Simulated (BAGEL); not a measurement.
# C2H5F (SMILES CCF): B3LYP/aug-cc-pVDZ (density fitting with qzvpp-jkfit)

Aim: the energy change on altering one bond length of C2H5F at B3LYP/aug-cc-pVDZ (density fitting with qzvpp-jkfit), from 2 runs. 

The calculation is run with BAGEL 1.2.2.

15 further runs of the same task are left out: 15 set aside as unsound or not needed.

**The experiment to reproduce.**

NIST CCCBDB quotes, for the gas: dipole moment 1.96 D.

How close the calculation comes is told below.

## (1) Starting point

C2H5F has 8 atoms, charge 0, and is taken as a singlet. SMILES: `CCF`. Geometry: relaxed at PBE0-D4/def2-TZVP.

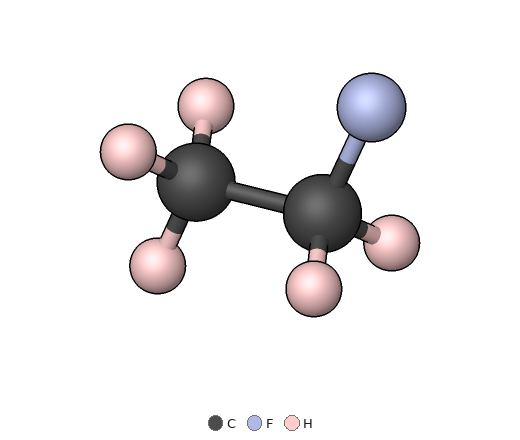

The structure, seen from a chosen angle (carbon dark grey, fluorine light blue, hydrogen pink).

## (2) A single-point energy at B3LYP/aug-cc-pVDZ (density fitting with qzvpp-jkfit)

Contents of calc.json:

```json
{ "bagel" : [

{
  "title" : "molecule",
  "basis" : "aug-cc-pvdz.json",
  "df_basis" : "qzvpp-jkfit",
  "angstrom" : true,
  "geometry" : [
    { "atom" : "C", "xyz" : [   -0.431700,    0.566900,   -0.264600 ] },
    { "atom" : "C", "xyz" : [    0.378400,   -0.599100,    0.230500 ] },
    { "atom" : "F", "xyz" : [    1.663300,   -0.186400,    0.546500 ] },
    { "atom" : "H", "xyz" : [   -1.443900,    0.237400,   -0.512600 ] },
    { "atom" : "H", "xyz" : [    0.018600,    0.998500,   -1.160400 ] },
    { "atom" : "H", "xyz" : [   -0.500300,    1.343000,    0.499800 ] },
    { "atom" : "H", "xyz" : [    0.464000,   -1.381500,   -0.529800 ] },
    { "atom" : "H", "xyz" : [   -0.056300,   -1.036000,    1.134800 ] }
  ]
},
{ "title" : "ks", "xc_func" : "b3lyp" },
{ "title" : "print", "file" : "orbitals.molden", "orbitals" : true }

]}
```

The basis set aug-cc-pVDZ is read from a file made from the Basis Set Exchange's data (not shown).

Run with:

```
BAGEL_NUM_THREADS=1 BAGEL calc.json > calc.out
```

What it wrote:

```text
* using 1 threads per process

  ===============================================================
  ===============================================================

  *** Geometry ***

  { "atom" : "C", "xyz" : [     -0.815795,      1.071286,     -0.500022 ] },
  { "atom" : "C", "xyz" : [      0.715072,     -1.132135,      0.435582 ] },
  { "atom" : "F", "xyz" : [      3.143181,     -0.352245,      1.032735 ] },
  { "atom" : "H", "xyz" : [     -2.728576,      0.448621,     -0.968674 ] },
  { "atom" : "H", "xyz" : [      0.035149,      1.886892,     -2.192838 ] },
  { "atom" : "H", "xyz" : [     -0.945430,      2.537902,      0.944485 ] },
  { "atom" : "H", "xyz" : [      0.876833,     -2.610657,     -1.001177 ] },
  { "atom" : "H", "xyz" : [     -0.106392,     -1.957756,      2.144461 ] },

  Number of auxiliary basis functions:      317

  Since a DF basis is specified, we compute 2- and 3-index integrals:
    o Being stored without compression. Storage requirement is 0.033 GB

  Number of basis functions:      114
  Number of electrons      :       26

    * METHOD: MOLECULE                             0.10

  *** Kohn-Sham DFT ***

    * Removing 13974 points whose weight is below 1.00e-10
    * Grid points: 105274

  === Nuclear Repulsion ===
    79.4159691191

       - DIIS with orbital gradients will be used.

  === KS iteration (b3lyp / aug-cc-pvdz.json) ===
      0       -155.56190144          0.08909946           0.45
      1       -130.02686969          0.13430066           0.41
      2       -142.89180501          0.14879992           0.34
      3       -175.37723824          0.07258398           0.34
      4       -176.46913383          0.07494496           0.37
      5       -177.73755824          0.05230860           0.44
      6       -178.12024719          0.04725658           0.45
      7       -178.95893097          0.01814199           0.47
      8       -179.07705991          0.00397668           0.40
      9       -179.08518251          0.00058241           0.44
     10       -179.08530599          0.00024492           0.47
     11       -179.08534095          0.00004695           0.46
     12       -179.08534230          0.00002303           0.35
     13       -179.08534257          0.00000446           0.35
     14       -179.08534258          0.00000055           0.34
     15       -179.08534258          0.00000010           0.34
     16       -179.08534258          0.00000006           0.34
     17       -179.08534258          0.00000001           0.33
     18       -179.08534258          0.00000000           0.35
    * SCF iteration converged.

    * Permanent dipole moment:
           (    0.721022,     0.145380,     0.195197) a.u.

    * METHOD: KS                                   8.04

    * METHOD: PRINT                                0.01

  ===============================================================
```

Wall time 8.7 s (1 thread of Intel Xeon 6975P-C (Granite Rapids), shared host); peak memory 0.53 GiB.

## (3) The distorted shape, same level

Contents of input.json:

```json
{ "bagel" : [

{
  "title" : "molecule",
  "basis" : "aug-cc-pvdz.json",
  "df_basis" : "qzvpp-jkfit",
  "angstrom" : "true",
  "geometry" : [
    { "atom" : "C", "xyz" : [   -0.656833,    0.351117,    0.183265 ] },
    { "atom" : "C", "xyz" : [    0.153267,   -0.814883,    0.678365 ] },
    { "atom" : "F", "xyz" : [    1.438167,   -0.402183,    0.994365 ] },
    { "atom" : "H", "xyz" : [   -1.669033,    0.021617,   -0.064735 ] },
    { "atom" : "H", "xyz" : [    0.018600,    0.998500,   -1.160400 ] },
    { "atom" : "H", "xyz" : [   -0.725433,    1.127217,    0.947665 ] },
    { "atom" : "H", "xyz" : [    0.238867,   -1.597283,   -0.081935 ] },
    { "atom" : "H", "xyz" : [   -0.281433,   -1.251783,    1.582665 ] }
  ]
},
{
  "title" : "ks",
  "xc_func" : "b3lyp"
},
{
  "title" : "print",
  "file" : "orbitals.molden",
  "orbitals" : "true"
}

]}
```

The basis set aug-cc-pVDZ is read from a file made from the Basis Set Exchange's data (not shown).

Run with:

```
BAGEL_NUM_THREADS=1 BAGEL input.json > input.out
```

What it wrote:

```text
* using 1 threads per process

  ===============================================================
  ===============================================================

  *** Geometry ***

  { "atom" : "C", "xyz" : [     -1.241234,      0.663515,      0.346321 ] },
  { "atom" : "C", "xyz" : [      0.289633,     -1.539906,      1.281924 ] },
  { "atom" : "F", "xyz" : [      2.717742,     -0.760016,      1.879078 ] },
  { "atom" : "H", "xyz" : [     -3.154015,      0.040850,     -0.122331 ] },
  { "atom" : "H", "xyz" : [      0.035149,      1.886892,     -2.192838 ] },
  { "atom" : "H", "xyz" : [     -1.370870,      2.130131,      1.790827 ] },
  { "atom" : "H", "xyz" : [      0.451393,     -3.018427,     -0.154835 ] },
  { "atom" : "H", "xyz" : [     -0.531831,     -2.365527,      2.990803 ] },

  Number of auxiliary basis functions:      317

  Since a DF basis is specified, we compute 2- and 3-index integrals:
    o Being stored without compression. Storage requirement is 0.033 GB

  Number of basis functions:      114
  Number of electrons      :       26

    * METHOD: MOLECULE                             0.12

  *** Kohn-Sham DFT ***

    * Removing 13305 points whose weight is below 1.00e-10
    * Grid points: 105943

  === Nuclear Repulsion ===
    77.8494679285

       - DIIS with orbital gradients will be used.

  === KS iteration (b3lyp / aug-cc-pvdz.json) ===
      0       -155.61693279          0.08800013           0.35
      1       -130.31848217          0.12003999           0.40
      2       -143.67539574          0.14655011           0.35
      3       -172.04600179          0.08950886           0.35
      4       -174.95694705          0.07374295           0.38
      5       -176.40132699          0.06230683           0.58
      6       -176.11299691          0.06557679           0.41
      7       -157.52083286          0.21403568           0.40
      8       -177.22757587          0.06410560           0.58
      9       -178.97007728          0.01065789           0.54
     10       -178.95646738          0.00948242           0.40
     11       -179.01199756          0.00146154           0.36
     12       -179.01238699          0.00130895           0.41
     13       -179.01320340          0.00023662           0.40
     14       -179.01323404          0.00003949           0.37
     15       -179.01323446          0.00001289           0.35
     16       -179.01323456          0.00000262           0.37
     17       -179.01323457          0.00000121           0.35
     18       -179.01323457          0.00000019           0.37
     19       -179.01323457          0.00000009           0.41
     20       -179.01323457          0.00000002           0.37
     21       -179.01323457          0.00000000           0.35
    * SCF iteration converged.

    * Permanent dipole moment:
           (    0.775442,     0.269859,     0.000457) a.u.

    * METHOD: KS                                   9.53

    * METHOD: PRINT                                0.01

  ===============================================================
```

Run time: 10 s. Hardware: 1 thread of Intel Xeon 6975P-C (Granite Rapids), shared host; peak memory 0.53 GiB.

## (4) What came out

Level: B3LYP/aug-cc-pVDZ (density fitting with qzvpp-jkfit).

| quantity | value |
| --- | --- |
| first shape: total energy | -179.08534 Eh |
| first shape: dipole moment | 1.93 D |
| first shape: HOMO energy | -9.17 eV |
| first shape: LUMO energy | -0.26 eV |
| first shape: HOMO–LUMO gap | 8.92 eV |
| distorted shape: total energy | -179.01323 Eh |
| distorted shape: dipole moment | 2.09 D |
| distorted shape: HOMO energy | -8.59 eV |
| distorted shape: LUMO energy | -0.96 eV |
| distorted shape: HOMO–LUMO gap | 7.64 eV |
| energy change with the C1–H5 bond stretched from 1.092 to 1.637 Å | 1.962 eV |

With the C1–H5 bond stretched from 1.092 to 1.637 Å the energy rises by 1.96 eV (189 kJ/mol). The first shape isn't relaxed at this level, so the change isn't measured from a minimum. The measured dipole moment is 1.96 D (NIST CCCBDB); the computed value is 0.03 D (1.3 %) too low.
